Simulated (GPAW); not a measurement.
# The band structure of RbCl

RbCl in the cubic space group Fm3̄m, a = 6.548 Å. These bands were calculated in GPAW with the PBE functional (a plane-wave cutoff of 450 eV). Dots are the computed points. Zero is the top of the valence band.

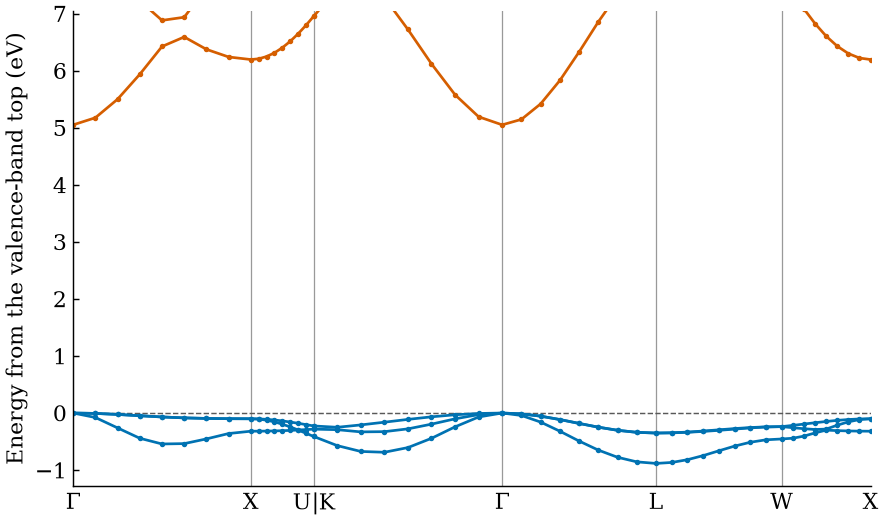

Both band edges lie at Γ on this path. The gap is 5.05 eV and direct on this path, to within 0.01 eV. The uppermost set of filled bands, three in number, spans 0.9 eV on these lines. Gaps from PBE tend to fall short of measured ones, often by a third or more.

Wall times in the study that this comes from, which may hold more runs than are used here (GPAW, PBE, RbCl, 2 atoms, cutoff 450 eV), all on 4 MPI ranks of Arm Neoverse V1, shared host:

| run | k-mesh | wall time |
| --- | --- | --- |
| SCF | 6×6×6 | 6.2 s |
| bands | – | 10 s |

Each time is that of one step. Some steps read the files of earlier runs, which need not all be listed here.
